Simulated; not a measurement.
# Relaxation around N on the O site in HfO₂

N on the O site in HfO₂, a crystal with space group P2₁/c: charge state −1, in a supercell of 96 atoms. The atoms were relaxed with r²SCAN.

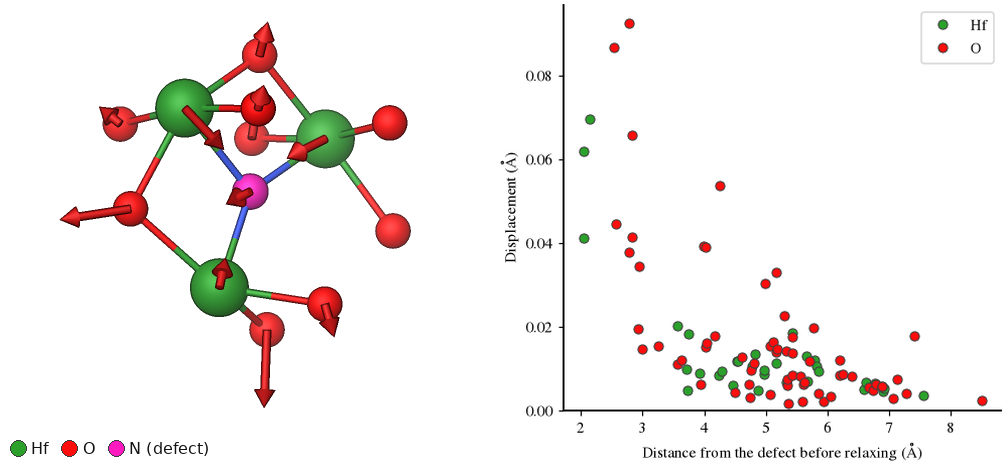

Left: the surroundings of the defect before relaxing, with arrows 16 times as long as the displacements. Right: how far each other atom moves.

The nearest neighbours of the N atom are three Hf. Their distance from it shrinks from 2.08 to 2.02 Å on average. The largest displacement of another atom is 0.09 Å; beyond 5.1 Å, half the shortest distance between a defect and its periodic image, no atom moves by more than 0.04 Å.

Cost of the run (relaxation of atoms, r2SCAN, Hf32NO63, 96 atoms, charge -1, k-mesh 1×1×1, cutoff 500 eV): 20 s of wall time on 1 × NVIDIA H100 80GB HBM3 with 6 threads of AMD EPYC 7R13 (Zen 3), shared host.
